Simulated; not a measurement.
# Sn_Sr in SrO (Fm-3m): charge-transition levels and formation energies, part 2 of 2

Wanted: the transition levels of a substitutional impurity in SrO (Fm-3m), from a cell of 54 host atoms with 1 Sr taken out and 1 Sn put in.

Place-levels on r2SCAN runs: charge-transition levels and formation energies with image-charge correction and potential alignment at the atomic sites; PAW set soft_1.

So far. Step 3 (place-levels, r2SCAN): The host's formation energy from the elements is -2.976 eV per atom; it sets how far the chemical potentials can move.

**3. place-levels, r2SCAN (continued)**

Limit set by the element alone; other compounds of these elements are not counted. Chemical potentials from the elements' reference states: O 0.00 eV, Sr -5.95 eV, Sn 0.00 eV. Formation energy by charge state (O-rich; gap 3.80 eV):

| charge | at valence top (eV) | at conduction bottom (eV) | correction included (eV) |
| --- | --- | --- | --- |
| +2 | -5.92 | 1.68 | 0.47 |
| +1 | -3.46 | 0.34 | 0.14 |
| 0 | -1.88 | -1.88 | 0.00 |
| −1 | 1.96 | -1.84 | -0.32 |

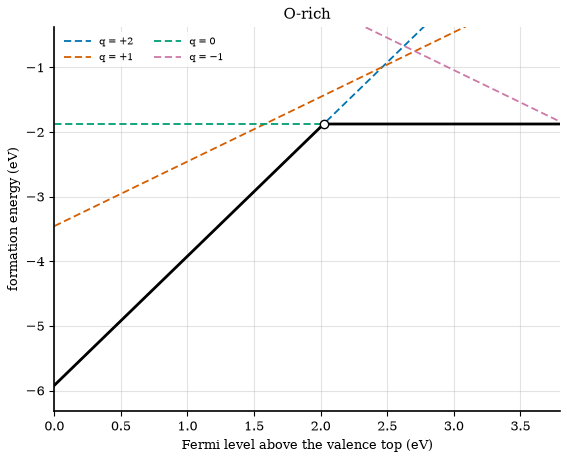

Formation energy against Fermi level; the thick line follows the lowest charge state and circles mark the transition levels.

Limit set by the element alone; other compounds of these elements are not counted. Chemical potentials from the elements' reference states: Sr 0.00 eV, O -5.95 eV, Sn 0.00 eV. Formation energy by charge state (Sr-rich; gap 3.80 eV):

| charge | at valence top (eV) | at conduction bottom (eV) | correction included (eV) |
| --- | --- | --- | --- |
| +2 | 0.03 | 7.63 | 0.47 |
| +1 | 2.50 | 6.29 | 0.14 |
| 0 | 4.08 | 4.08 | 0.00 |
| −1 | 7.91 | 4.11 | -0.32 |

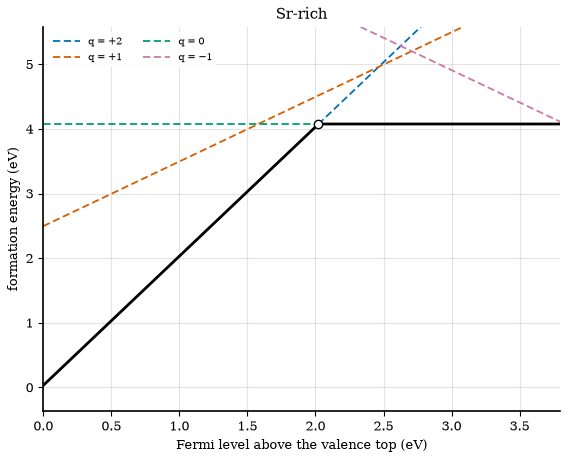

Formation energy against Fermi level; the thick line follows the lowest charge state and circles mark the transition levels.

Charge transition levels, in eV, zero at the valence-band top of the host:

|  | conduction bottom | valence top |
| --- | --- | --- |
| Sn_Sr | 3.80 | 0.00 |

|  | level | energy (eV) |
| --- | --- | --- |
| Sn_Sr | (+2/0) | 2.02 |
| Sn_Sr | (0/−1) | 3.83 |

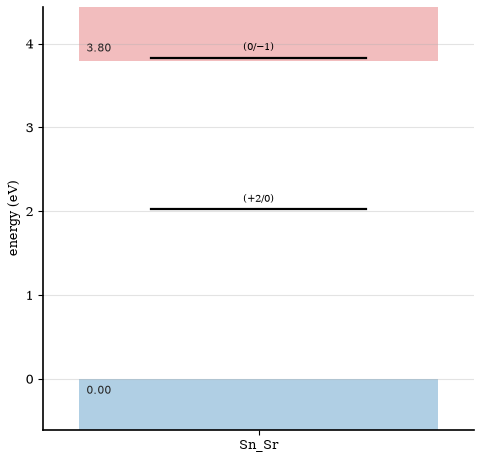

Charge transition levels. Shaded: valence and conduction bands.

**4. Effect of the sampling**

The relaxations' own energies give the levels at their sampling, for comparison.

Input file levels.relax_mesh.yaml:

```yaml
host:
  run: host.relax.run
  levels_from: { run: edges.relax.run }
states: [qm1_M1.relax.run, q0.relax.run, qp1_M1.relax.run, qp2.relax.run]
chemical_potentials:
  Sr:
    energy: -3555.131429
    dataset: "<sha256 of the dataset>"
  Sn:
    energy: -6038.703821
    dataset: <sha256 of the dataset>
```

The run is started by

```
$ dft place-levels levels.relax_mesh.yaml -- --threads 4 --pin off --max-ram 15073MiB
```

Log:

```text
[...]
formation energy of charge +2: +0.008 eV with the Fermi level at the valence edge
formation energy of charge +1: +2.463 eV with the Fermi level at the valence edge
formation energy of charge 0: +4.030 eV with the Fermi level at the valence edge
formation energy of charge -1: +7.873 eV with the Fermi level at the valence edge
  edges by r2scan of host.levels_from (edges.relax.run), its mesh sampled to repeats of 32.84 Å (the valence edge +0.075 eV and the conduction edge -0.477 eV from those of the host's own run), gap 3.799 eV; the host is sampled to repeats of 10.95 Å
[... the lines on each state left out ...]
```

Elapsed: 0.17 s, on 4 threads of Arm Neoverse V1, shared host.

Levels between neighbouring charges, in eV above the valence top:

|  | gap (eV) | (+2/+1) | (+1/0) | (0/−1) |
| --- | --- | --- | --- | --- |
| one point at (¼, ¼, ¼) | 3.80 | 2.46 | 1.57 | 3.84 |
| a 2×2×2 shifted mesh | 3.80 | 2.46 | 1.58 | 3.83 |

Going from one point at (¼, ¼, ¼) to a 2×2×2 shifted mesh moves the levels that carry no band-filling term by up to 0.01 eV and formation energies against the elements by up to 0.05 eV; band-filling terms, which differ between samplings, are in these energies.

**5. Outcome**

| Item | Value |
| --- | --- |
| gap of the host | 3.80 eV (r2SCAN) |
| level (plus 2/plus 1) | 2.46 eV above the valence top, not a change between lowest states |
| level (plus 1/0) | 1.58 eV above the valence top, not a change between lowest states |
| level (0/minus 1) | 3.83 eV above the valence top, past the conduction bottom (4.22 eV above the valence top without the band-filling term) |
| level (plus 2/0) | 2.02 eV above the valence top |
| lowest of the charges placed, just above the valence top (0.02 eV) | +2 |
| lowest of the charges placed, just below the conduction bottom (0.02 eV) | 0 |
| lowest formation energy at mid-gap of the charges run, O-rich | -2.12 eV |
| lowest formation energy at mid-gap of the charges run, Sr-rich | 3.83 eV |

In words: Of the charges placed (−1, 0, +1 and +2), the lowest changes at 2.02 eV (+2/0) above the valence top, in a gap of 3.80 eV. (+2/0) passes over charge +1, which lies 0.44 eV above the two there; a lower structure or spin state of it, if missed, would change that. Charges above +2 were not placed, so these runs say nothing of levels that involve them. States placed: +2 at 0 μB; +1 at 1 μB; 0 at 0 μB; −1 at 1 μB. Other spin states or structures, where not listed, weren't placed. The program finds carriers beyond a band edge of the host and adds a band-filling term at charge −1 (-0.39 eV); steps to such a charge show no bound level, and a defect level inside a band would be read the same way. Sn is taken at its element; compounds, which aren't counted here, bound the chemical potentials and would shift these formation energies. The lowest formation energy (O-rich) is negative across the gap, so the defect would form by itself: these chemical potentials lie beyond what competing compounds allow, or the host is unstable against it. Going from one point at (¼, ¼, ¼) to a 2×2×2 shifted mesh moves the levels that carry no band-filling term by up to 0.01 eV and formation energies against the elements by up to 0.05 eV; band-filling terms, which differ between samplings, are in these energies. The program doubts the alignment of potentials for at least one state, a sign that the cell is small. Limits: r2SCAN makes the gap too small and tends to spread out bound carriers; where a gas molecule sets a chemical potential or the host's formation energy, its binding is uncorrected; spin–orbit coupling, which can matter with heavy atoms, is left out.

[Logs are printed without paths, hosts, clocks, repeated set-up lines and the standing remarks that a program may print on its own settings, such as how far it seeks lower states.]

[Hosts, paths, dates, database ids (printed as entryN), source tags and the programs' standing remarks are cut or masked in the printed files.]

[Where a table of states has a column of steps, it counts the stored structures, which are thinned; the runs took as many ionic steps or more.]

[A defect's name tells the site on which it was built; relaxed atoms can leave that site.]

[For some hosts the program warned that the k-mesh of the response run may be too coarse for force constants and the static dielectric constant; such warnings are not shown here.]
